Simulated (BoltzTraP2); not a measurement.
# NaYS₂: Seebeck coefficient across the gap

NaYS₂ in the trigonal space group R3̄m, a = 3.960 Å and c = 19.867 Å. Bands from the unnamed code with LDA, interpolated and summed by BoltzTraP2 with a constant relaxation time.

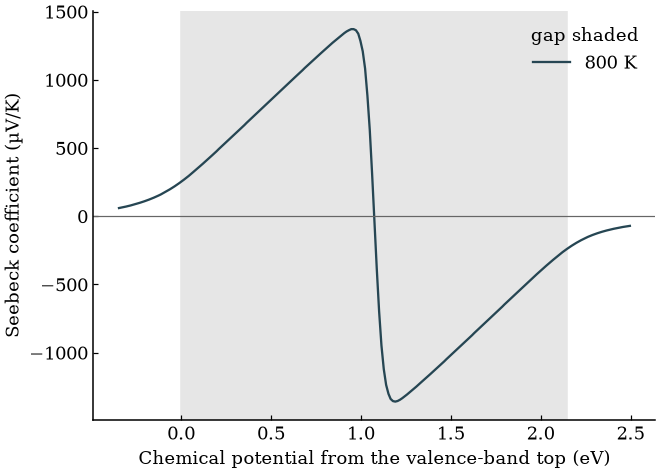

At 800 K S reaches 1371 µV/K on the hole side of the gap and −1360 µV/K on the electron side. It passes through zero at 1.07 eV, where the parts of holes and electrons cancel, close to the middle of the gap. The rule of Goldsmid and Sharp, E_g ≈ 2e|S|T at the largest |S|, gives 2.19 eV; the gap of these bands is 2.15 eV. LDA tends to make gaps too small, and the peaks with them.

Unless a measurement is named, the values are calculated.

Measured cost of this study's runs, whether or not they are used above (LDA, NaYS2, 4 atoms), all on 2 threads of Arm Neoverse V2, shared host:

| program | run | k-mesh | cutoff | dense mesh | wall time |
| --- | --- | --- | --- | --- | --- |
| unnamed code | relaxation of atoms | 9×9×9 | 420 eV | – | 17 s |
| unnamed code | SCF, dense-mesh levels and bands, from a saved state | 9×9×9 | 420 eV | 15×15×15 | 18 s |
| BoltzTraP2 | BoltzTraP2 interpolation and integration | – | – | 15×15×15 | 4 s |
